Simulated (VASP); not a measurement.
# Phonons of Sr

Strontium (Sr) in the cubic space group Fm3̄m, a = 5.788 Å. The plot shows phonons computed with LDA in VASP from the forces in 3 × 3 × 3 supercells with displaced atoms (a plane-wave cutoff of 350 eV and 3 × 3 × 3 k-points in the supercell). The density of states beside it is slightly smoothed.

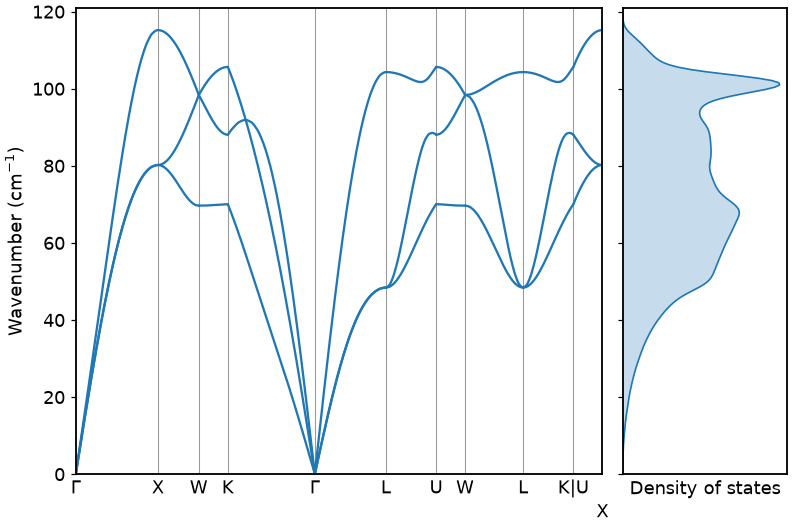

**What do the slopes of the acoustic branches at Γ tell?** Next to Γ, towards X, the slopes of the three acoustic branches are 2.3, 2.3 and 2.5 km/s; these are the speeds of sound in that direction.

**Which of the acoustic branches coincide along a line from Γ?** Along Γ–X, for example, the two lowest branches coincide: they are the transverse acoustic pair, which reaches 80.2 cm⁻¹ at X.

**What is the highest frequency on the path, in cm⁻¹ and in THz?** 115 cm⁻¹, which is 3.45 THz.

**How many atoms does the primitive cell hold, judging by the number of branches?** One: there are 3 branches, three for each atom.

Run time: 56 min on 4 MPI ranks of AMD EPYC 7R43 (Zen 3), shared host (VASP, finite displacements, LDA, Sr, 27 atoms, k-mesh 3×3×3, cutoff 350 eV).
